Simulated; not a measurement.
**Where Bi_Sn puts its levels in the gap of SnO2 (P4_2/mnm)**

Charge states of Bi_Sn in SnO2 (P4_2/mnm), set against the band edges. Model: a cell of 72 host atoms with 1 Sn taken out and 1 Bi put in.

Calculated with an electronic-structure code; place-levels on r2SCAN runs: charge-transition levels and formation energies with image-charge correction and potential alignment at the atomic sites; PAW set soft_1.

**Measured values to reproduce.**

“Effect of Cu F Co-doping on the Properties of AgSnO2 Contact” (2019, pmc:6679235) quotes from earlier work for SnO2, rutile (undoped SnO2, literature value): band gap (band gap of intrinsic SnO2, quoted experimental value) 3.6 eV [Literature value cited in passing in the theory part; measurement method, temperature and …].

### Step 1. The starting structure

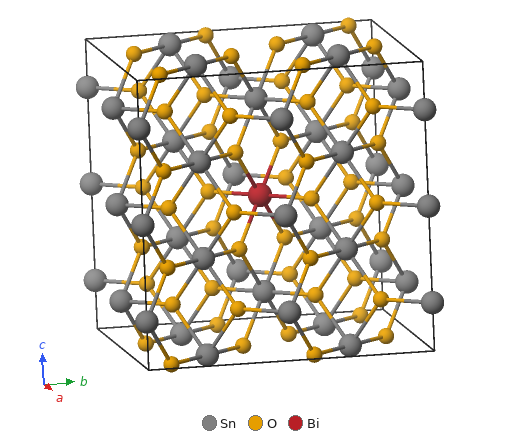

The cell as given, slightly off an axis (tin grey, oxygen orange, bismuth red). Some periodic images of atoms are drawn too.

The cell holds 72 atoms: 23 Sn, 48 O and 1 Bi. Its edges and angles: a = 9.516 Å, b = 9.516 Å, c = 9.602 Å, α = 90.0°, β = 90.0°, γ = 90.0°. It derives from SnO2 (space group P4_2/mnm). Nearest the centre at fractional (0.500, 0.500, 0.667): Bi68 at 0.00 Å, O71 at 2.06 Å, O18 at 2.06 Å, O28 at 2.07 Å, O45 at 2.07 Å, O34 at 2.07 Å, O51 at 2.07 Å, Sn62 at 3.20 Å.

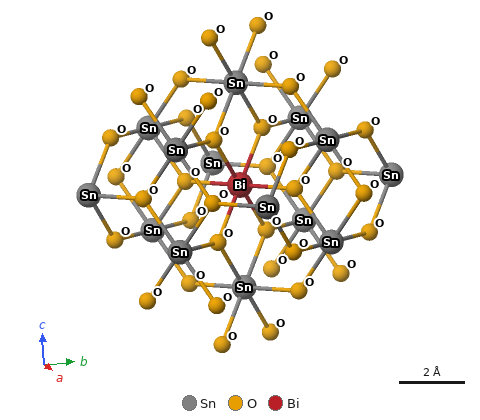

The atoms within 5 Å of the centre.

As a file:

```xyz
72
Lattice="9.5155 0.0000 0.0000 0.0000 9.5155 0.0000 0.0000 0.0000 9.6020" Properties=species:S:1:pos:R:3 pbc="T T T"
Sn    2.3789    2.3789    1.6003
Sn    0.0000    0.0000    0.0000
O     0.9233    3.8345    1.6003
O     3.8345    0.9233    1.6003
O     1.4556    1.4556    0.0000
O     3.3022    3.3022    0.0000
Sn    2.3789    2.3789    4.8010
Sn    0.0000    0.0000    3.2007
O     0.9233    3.8345    4.8010
O     3.8345    0.9233    4.8010
O     1.4556    1.4556    3.2007
O     3.3022    3.3022    3.2007
Sn    2.3789    2.3789    8.0017
Sn    0.0000    0.0000    6.4014
O     0.9233    3.8345    8.0017
O     3.8345    0.9233    8.0017
O     1.4556    1.4556    6.4014
O     3.3022    3.3022    6.4014
Sn    2.3789    7.1366    1.6003
Sn    0.0000    4.7578    0.0000
O     0.9233    8.5922    1.6003
O     3.8345    5.6810    1.6003
O     1.4556    6.2134    0.0000
O     3.3022    8.0599    0.0000
Sn    2.3789    7.1366    4.8010
Sn    0.0000    4.7578    3.2007
O     0.9233    8.5922    4.8010
O     3.8345    5.6810    4.8010
O     1.4556    6.2134    3.2007
O     3.3022    8.0599    3.2007
Sn    2.3789    7.1366    8.0017
Sn    0.0000    4.7578    6.4014
O     0.9233    8.5922    8.0017
O     3.8345    5.6810    8.0017
O     1.4556    6.2134    6.4014
O     3.3022    8.0599    6.4014
Sn    7.1366    2.3789    1.6003
Sn    4.7578    0.0000    0.0000
O     5.6810    3.8345    1.6003
O     8.5922    0.9233    1.6003
O     6.2134    1.4556    0.0000
O     8.0599    3.3022    0.0000
Sn    7.1366    2.3789    4.8010
Sn    4.7578    0.0000    3.2007
O     5.6810    3.8345    4.8010
O     8.5922    0.9233    4.8010
O     6.2134    1.4556    3.2007
O     8.0599    3.3022    3.2007
Sn    7.1366    2.3789    8.0017
Sn    4.7578    0.0000    6.4014
O     5.6810    3.8345    8.0017
O     8.5922    0.9233    8.0017
O     6.2134    1.4556    6.4014
O     8.0599    3.3022    6.4014
Sn    7.1366    7.1366    1.6003
Sn    4.7578    4.7578    0.0000
O     5.6810    8.5922    1.6003
O     8.5922    5.6810    1.6003
O     6.2134    6.2134    0.0000
O     8.0599    8.0599    0.0000
Sn    7.1366    7.1366    4.8010
Sn    4.7578    4.7578    3.2007
O     5.6810    8.5922    4.8010
O     8.5922    5.6810    4.8010
O     6.2134    6.2134    3.2007
O     8.0599    8.0599    3.2007
Sn    7.1366    7.1366    8.0017
Bi    4.7578    4.7578    6.4014
O     5.6810    8.5922    8.0017
O     8.5922    5.6810    8.0017
O     6.2134    6.2134    6.4014
O     8.0599    8.0599    6.4014
```

The host's dielectric constants go in as inputs: (4.60, 4.60, 4.91) for the electrons alone, (13.48, 13.48, 10.42) with the ions, from a response run on this crystal (DFPT, PBEsol) at that run's own cell.

The cell's shortest repeat is 9.5 Å.

### Step 2. The runs of each charge state

Levels follow from differences of total energies between charge states, each relaxed by itself.

Random displacements of about 0.05 Å break the site symmetry at the start, so that the relaxation can reach a distorted minimum if there is one. Forces are taken at one point at (¼, ¼, ¼). The cell holds 1 electron more than the neutral one, with a uniform background that keeps it neutral on the whole.

The sampling was tested on the host first: at the k-points planned (1x1x1 shifted 0.25 0.25 0.25) its energy lies 0.000 eV an atom from the dense-mesh value, under the bound of 0.02 eV set for this test; that bounds the host's error, not the defect's.

One state's input; the others differ in charge, spin, start and seed, and in occupations where the table says so.

The input, qm1.relax/input.yaml:

```yaml
crystal:
  lattice:
    - [4.75775154, 0.0, 0.0]
    - [0.0, 4.75775154, 0.0]
    - [0.0, 0.0, 3.20068146]
  atoms:
    - { symbol: Sn, position: [0.5, 0.5, 0.5] }
    - { symbol: Sn, position: [0.0, 0.0, 0.0] }
    - { symbol: O, position: [0.19405723, 0.80594277, 0.5] }
    - { symbol: O, position: [0.80594277, 0.19405723, 0.5] }
    - { symbol: O, position: [0.30594277, 0.30594277, 0.0] }
    - { symbol: O, position: [0.69405723, 0.69405723, 0.0] }
  supercell: [2, 2, 3]
  defects: [{ substitution: { at: 67, symbol: Bi } }]
total_charge: -1
basis:
  ecutwfc: 500
  xc_grid: 2
hamiltonian:
  xc: r2scan
  pseudopotentials: { kind: paw, paw: { folder: soft_1 } }
kpoints:
  mp_grid: { grid: [1, 1, 1], shift: [0.25, 0.25, 0.25] }
scf:
  occupations: { method: fixed }
  max_iter: 80
output:
  forces: true
  charged_corrections: { epsilon: [4.6, 4.6, 4.91], static_epsilon: [13.48, 13.48, 10.42] }
relax:
  f_tol: 0.02
  max_steps: 80
  random_displacement: { amplitude: 0.05, seed: 4189 }
checkpoint:
  write: "../qm1.relax.run"
  compress: false
  write_wavefunctions: true
  write_every: 100000
```

The run is started by

```sh
$ dft run input.yaml --threads 4 --pin off --max-ram 15073MiB --backend cpu --events-out ev --progress --plain --runs-dir out
```

Defect states can disperse in a cell of this size, so the energy is taken again at a 2×2×2 shifted mesh, on the relaxed structure.

The run of this state that the levels use, under r2SCAN:

The input, qm1.point/input.yaml:

```yaml
crystal:
  checkpoint: "../qm1.relax.run"
  host: checkpoint
total_charge: -1
basis:
  ecutwfc: 500
  xc_grid: 2
hamiltonian:
  xc: r2scan
  pseudopotentials: { kind: paw, paw: { folder: soft_1 } }
kpoints:
  mp_grid: { grid: [2, 2, 2], shift: [0.5, 0.5, 0.5] }
scf:
  occupations: { method: fermi_dirac, width: 0.01 }
  max_iter: 80
output:
  forces: true
  eigenvalues: true
  charged_corrections:
    epsilon: [4.6, 4.6, 4.91]
    static_epsilon: [13.48, 13.48, 10.42]
    defect_position: [0.5, 0.5, 0.666667]
  eigenstates: { localisation: true }
  populations: true
  band_densities: [{ bands: [v1, v1] }, { bands: [c1, c1] }]
  write_density: true
  write_potential: true
  volumetric_format: npy
  elf: true
checkpoint:
  read: "../qm1.relax.run"
  write: "../qm1.point.run"
  compress: false
  write_wavefunctions: false
  write_every: 100000
```

Relaxations under r2SCAN at one point at (¼, ¼, ¼); times on 4 threads of Arm Neoverse V1, shared host:

```tsv
charge	moment (μB)	occupations	outcome	steps	largest displacement against the far atoms (Å)	time
−1	0	fixed	converged	6	0.21	3.1 min
0	1	fixed	converged	5	0.12	6.3 min
+1	0	fixed	converged	5	0.04	2.9 min
+1	2	fixed	converged	5	0.13	5.9 min
```

Single points under r2SCAN at a 2×2×2 shifted mesh; times on 4 threads of Arm Neoverse V1, shared host:

```tsv
charge	moment (μB)	occupations	outcome	time
−1	0	fermi-dirac	converged	3.3 min
0	1	fermi-dirac	converged	6.5 min
+1	0	fermi-dirac	converged	2.9 min
+1	2	fermi-dirac	converged	6.3 min
```

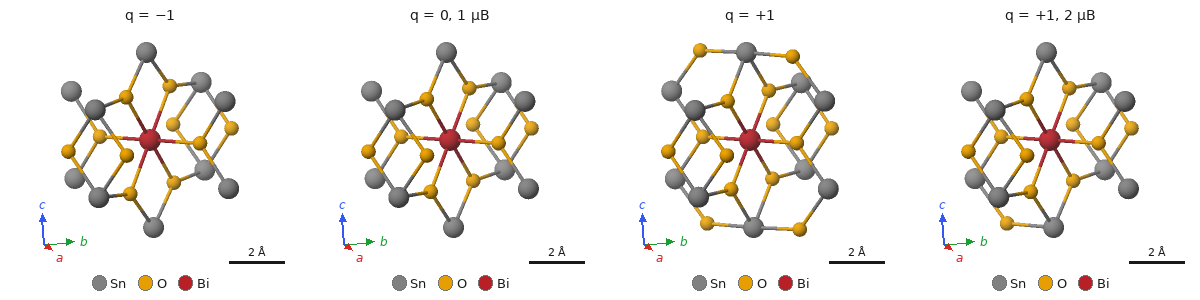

The structures near the centre after relaxation with r2SCAN, by charge.

Distances (Å) from Bi68 to the nearest atoms after relaxation with r2SCAN:

```tsv
charge	moment (μB)	1.	2.	3.	4.	5.	6.
−1	0	O 2.22	O 2.22	O 2.27	O 2.27	O 2.27	O 2.27
0	1	O 2.16	O 2.16	O 2.19	O 2.19	O 2.19	O 2.19
+1	0	O 2.08	O 2.08	O 2.09	O 2.09	O 2.09	O 2.09
+1	2	O 2.16	O 2.16	O 2.19	O 2.19	O 2.19	O 2.19
```

### Step 3. Levels against the band edges, r2SCAN

A charged cell interacts with its images and the background, and its potential has another zero than the host's. place-levels removes the first by a point-charge model, screened by the static dielectric constant since the ions have relaxed around the charge, and the second by comparing potentials at atoms far from the defect.

The host is a run of the defect-free crystal in the same cutoffs, grids and k-points, so that basis and sampling errors cancel in part in the differences. The host is run in a cell of 6 atoms on a matching mesh. Its band edges are searched through the zone by a band path, so the gap is smaller than, or equal to, that on the mesh. Chemical potentials are energies per atom of Sn (alpha-Sn (diamond)) and Bi (A7 rhombohedral), run with the same functional and cutoff.

The input, levels.point.yaml:

```yaml
host:
  run: host.point.run
states: [qm1.point.run, q0_M1.point.run, qp1.point.run, qp1_M2.point.run]
geometry_from:
  qm1.point.run: qm1.relax.run
  q0_M1.point.run: q0_M1.relax.run
  qp1.point.run: qp1.relax.run
  qp1_M2.point.run: qp1_M2.relax.run
  host.point.run: host.relax.run
chemical_potentials:
  Sn:
    energy: -6038.703821
    dataset: <sha256 of the dataset>
  Bi:
    energy: -12413.333252
    dataset: "<sha256 of the dataset>"
epsilon: [4.6, 4.6, 4.91]
static_epsilon: [13.48, 13.48, 10.42]
vertical:
  - { from: qm1.point.run, to: qm1.point_neutral.run }
  - { from: qp1.point.run, to: qp1.point_neutral.run }
  - { from: qp1_M2.point.run, to: qp1_M2.point_neutral.run }
```

The run is started by

```sh
$ dft place-levels levels.point.yaml -- --threads 4 --pin off --max-ram 15073MiB
```

Numbers of over 12 decimals in the logs are rounded to 6 here.

Log:

```text
[... repeated set-up lines and file paths are left out, and long positions are rounded to six places ...]
(+1/0) 1.538 eV above the valence edge, 0.258 eV under the conduction edge
(0/-1) 1.767 eV above the valence edge, 0.028 eV under the conduction edge
formation energy of charge +1: +1.821 eV with the Fermi level at the valence edge
formation energy of charge 0: +3.358 eV with the Fermi level at the valence edge
formation energy of charge -1: +5.125 eV with the Fermi level at the valence edge
vertical -1 to 0: no energy, since no alignment is typed
  the change from vertical[0].from (qm1.point.run) to vertical[0].to (qm1.point_neutral.run): by its potential at epsilon [4.6, 4.6, 4.91] it stands at 0.500 0.500 0.667, with an rms radius of about 2.4 Å (1.3 1.3 1.6 Å across the planes of the cell's [...]
vertical +1 to 0: no energy, since no alignment is typed
  the change from vertical[1].from (qp1.point.run) to vertical[1].to (qp1.point_neutral.run): by its potential at epsilon [4.6, 4.6, 4.91] it stands at 0.500 0.500 0.667, with an rms radius of about 3.1 Å (1.7 1.7 1.9 Å across the planes of the cell's [...]
vertical +1 to 0: no energy, since no alignment is typed
  the change from vertical[2].from (qp1_M2.point.run) to vertical[2].to (qp1_M2.point_neutral.run): by its potential at epsilon [4.6, 4.6, 4.91] it stands at 0.533 0.470 0.166, with an rms radius of about 6.9 Å (4.3 4.4 3.2 Å across the planes of the cell's [...]
  edges by r2scan, gap 1.795 eV; the host is sampled to repeats of 26.91 Å
  the defect's cells are sampled to repeats of 26.91 Å, like sampling
  charge +1: -178612.5591 eV with its correction of +0.249 eV, at epsilon [13.48, 13.48, 10.42], aligned at sites: +0.0776 eV, mean over 37 atomic sites at or beyond 4.76 Å from the defect at [0.5000, 0.5000, 0.6667], with +0.000000 for the charge's moments [...]
  charge 0: +0.000 eV for its dipole among its images, +0.000 omitted
  charge -1: -178591.3873 eV with its correction of +0.050 eV, at epsilon [13.48, 13.48, 10.42], aligned at sites: +0.1219 eV, mean over 37 atomic sites at or beyond 4.76 Å from the defect at [0.5000, 0.5000, 0.6667], with -0.029020 for the charge's moments [...]
  charge +1: states[3] (qp1_M2.point.run) stands 1.781 eV higher, with a moment of 2.00 μB against 0.00
  of states[2] (qp1.point.run): it parts from the run at its places by a charge that spreads by about 1.9 Å along one vector (1.7 Å or more is wide), by its potential at epsilon [4.6, 4.6, 4.91], taken for that of held ions (one typed too small widens it), [...]
  of states[1] (q0_M1.point.run): stability_check_not_made
  of states[3] (qp1_M2.point.run): it parts from the run at its places by a charge that spreads by about 4.4 Å along one vector (1.6 Å or more is wide), by its potential at epsilon [4.6, 4.6, 4.91], taken for that of held ions (one typed too small widens it), [...]
  of vertical[0].to (qm1.point_neutral.run): stability_check_not_made
  of vertical[1].from (qp1.point.run): it parts from the run at its places by a charge that spreads by about 1.9 Å along one vector (1.7 Å or more is wide), by its potential at epsilon [4.6, 4.6, 4.91], taken for that of held ions (one typed too small widens [...]
  of vertical[1].to (qp1.point_neutral.run): stability_check_not_made
  of vertical[2].from (qp1_M2.point.run): its moments are held at its close (magnetization.spin_locking), by a field of 0.747 eV a Bohr magneton, and its energy and levels are of the state that this holds: a run that lets them go can end lower; [...]
  of vertical[2].to (qp1_M2.point_neutral.run): stability_check_not_made
```

Elapsed: 0.5 s, on 4 threads of Arm Neoverse V1, shared host.

Levels between the charges placed, in eV above the valence top:

```tsv
	gap (eV)	(+1/0)	(0/−1)
r2SCAN	1.80	1.54	1.77
```

Corrections by state:

```tsv
charge	moment (μB)	image terms and alignment (eV)	band filling (eV)	ε used	over the lowest of its charge, as the program ranks them, band filling apart (eV)
+1	0.0	0.249	-	principal values (10.42, 13.48, 13.48)	0.000
0	1.0	0.000	-	-	0.000
−1	0.0	0.050	-	principal values (10.42, 13.48, 13.48)	0.000
+1	2.0	0.184	-	principal values (10.42, 13.48, 13.48)	1.781
```

The charged structures listed were also run neutral, and place-levels reads from each pair, by the potential or the spins, how wide the charge is by which they differ; that can be the carrier of either run.

```tsv
charge	rms radius (Å)	spread where it is widest against the cell (Å)	wide from (Å)	reading
+1	3.1	1.92	1.66	wide
−1	2.4	1.61	1.66	narrow
```

The neutral runs of these pairs need not share the spin of the lowest neutral state, and very wide values only mean spread over the cell.

From the program's caveats on the states, each cut to its opening words:

- charge +1: it parts from the run at its places by a charge that spreads by about 1.9 Å along one vector (1.7 Å or more is wide), by its potential at epsilon [4.6, 4.6, [...]
- charge 0 (1 μB), +1 (2 μB): flagged: stability check not made
- charge +1 (2 μB): it parts from the run at its places by a charge that spreads by about 4.4 Å along one vector (1.6 Å or more is wide), by its potential at epsilon [4.6, 4.6, [...]
- charge +1 (2 μB): its moments are held at its close (magnetization.spin_locking), by a field of 0.747 eV a Bohr magneton, and its energy and levels are of the state that this [...]

The host's formation energy from the elements is -1.867 eV per atom; it sets how far the chemical potentials can move.

Limit set by the element alone; other compounds of these elements are not counted. Chemical potentials from the elements' reference states: O 0.00 eV, Sn -5.60 eV, Bi 0.00 eV. Formation energies (O-rich), with the Fermi level at the valence top and at the conduction bottom (gap 1.80 eV):

```tsv
charge	at valence top (eV)	at conduction bottom (eV)	correction included (eV)
+1	-3.78	-1.98	0.25
0	-2.24	-2.24	0.00
−1	-0.48	-2.27	0.05
```

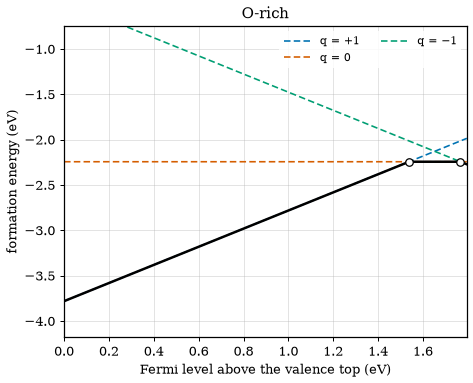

Formation energy against Fermi level; the thick line follows the lowest charge state and circles mark the transition levels.

Limit set by the element alone; other compounds of these elements are not counted. Chemical potentials from the elements' reference states: Sn 0.00 eV, O -2.80 eV, Bi 0.00 eV. Formation energy by charge state (Sn-rich; gap 1.80 eV):

```tsv
charge	at valence top (eV)	at conduction bottom (eV)	correction included (eV)
+1	1.82	3.62	0.25
0	3.36	3.36	0.00
−1	5.13	3.33	0.05
```

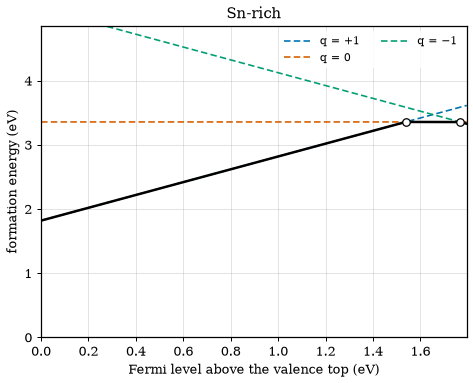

Formation energy against Fermi level; the thick line follows the lowest charge state and circles mark the transition levels.

The charge transition levels (eV, zero at the valence-band top of the host):

```tsv
	conduction bottom	valence top
Bi_Sn	1.80	0.00
```

```tsv
	level	energy (eV)
Bi_Sn	(+1/0)	1.54
Bi_Sn	(0/−1)	1.77
```

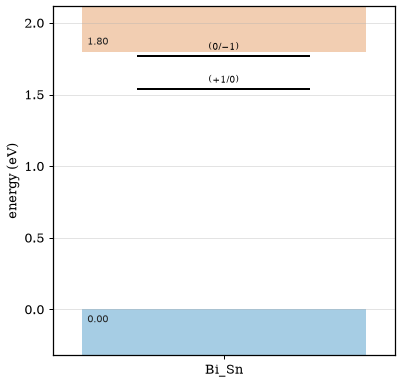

Charge transition levels. Shaded: valence and conduction bands.

### Step 4. Effect of the sampling

The relaxations' own energies give the levels at their sampling, for comparison.

The input, levels.relax_mesh.yaml:

```yaml
host:
  run: host.relax.run
states: [qm1.relax.run, q0_M1.relax.run, qp1.relax.run, qp1_M2.relax.run]
chemical_potentials:
  Sn:
    energy: -6038.703821
    dataset: <sha256 of the dataset>
  Bi:
    energy: -12413.333252
    dataset: "<sha256 of the dataset>"
```

The run is started by

```sh
$ dft place-levels levels.relax_mesh.yaml -- --threads 4 --pin off --max-ram 15073MiB
```

Log:

```text
(+1/0) 1.543 eV above the valence edge, 0.253 eV under the conduction edge
(0/-1) 1.776 eV above the valence edge, 0.020 eV under the conduction edge
formation energy of charge +1: +1.828 eV with the Fermi level at the valence edge
formation energy of charge 0: +3.371 eV with the Fermi level at the valence edge
formation energy of charge -1: +5.147 eV with the Fermi level at the valence edge
  edges by r2scan, gap 1.795 eV; the host is sampled to repeats of 13.46 Å
[... the lines on each state left out ...]
```

Run time: 0.15 s. Hardware: 4 threads.

Levels between neighbouring charges, in eV above the valence top:

```tsv
	gap (eV)	(+1/0)	(0/−1)
one point at (¼, ¼, ¼)	1.80	1.54	1.78
a 2×2×2 shifted mesh	1.80	1.54	1.77
```

Going from one point at (¼, ¼, ¼) to a 2×2×2 shifted mesh moves the levels that carry no band-filling term by up to 0.01 eV and formation energies against the elements by up to 0.02 eV.

### Step 5. Outcome

- gap of the host: 1.80 eV (r2SCAN)
- level (plus 1/0): 1.54 eV above the valence top
- level (0/minus 1): 1.77 eV above the valence top
- lowest of the charges placed, just above the valence top (0.02 eV): +1
- lowest of the charges placed, just below the conduction bottom (0.02 eV): −1
- lowest formation energy at mid-gap of the charges run, O-rich: -2.88 eV
- lowest formation energy at mid-gap of the charges run, Sn-rich: 2.72 eV

What this shows: Of the charges placed (−1, 0 and +1), the lowest changes at 1.54 eV (+1/0) and 1.77 eV (0/−1) above the valence top, in a gap of 1.80 eV. (0/−1) lies nearer to a band edge than the share of the finite-size correction in it (0.05 eV), and that correction holds for a localised charge alone. (0/−1) lies 0.03 eV from a band edge, less than the doubt on such levels. Charges above +1 and below −1 were not placed, so these runs say nothing of levels that involve them. States placed: +1 at 0 μB and 2 μB; 0 at 1 μB; −1 at 0 μB. Other spin states or structures, where not listed, weren't placed. Bi is taken at its element; compounds, which aren't counted here, bound the chemical potentials and would shift these formation energies. The lowest formation energy (O-rich) is negative across the gap, so the defect would form by itself: these chemical potentials lie beyond what competing compounds allow, or the host is unstable against it. Going from one point at (¼, ¼, ¼) to a 2×2×2 shifted mesh moves the levels that carry no band-filling term by up to 0.01 eV and formation energies against the elements by up to 0.02 eV. Keep in mind: r2SCAN makes the gap too small and tends to spread out bound carriers; where a gas molecule sets a chemical potential or the host's formation energy, its binding is uncorrected; spin–orbit coupling, which can matter with heavy atoms, is left out.

Calculation against experiment:

| quantity | measured | r2SCAN |
| --- | --- | --- |
| band gap (least gap of the host) (eV) | 3.6 | 1.80 (-1.80 eV) |

Measured values from pmc:6679235 (2019).

Verdict: The band gap is off by -1.80 eV. Local and semilocal functionals usually give gaps below the measured ones. Spin-orbit coupling, left out here, can change the gap with such heavy elements. Zero-point and thermal motion shift the measured gap.

[Logs are printed without paths, hosts, clocks, repeated set-up lines and the standing remarks that a program may print on its own settings, such as how far it seeks lower states.]

[Hosts, paths, dates, database ids (printed as entryN), source tags and the programs' standing remarks are cut or masked in the printed files.]

[Where a table of states has a column of steps, it counts the stored structures, which are thinned; the runs took as many ionic steps or more.]

[A defect's name tells the site on which it was built; relaxed atoms can leave that site.]

[For some hosts the program warned that the k-mesh of the response run may be too coarse for force constants and the static dielectric constant; such warnings are not shown here.]
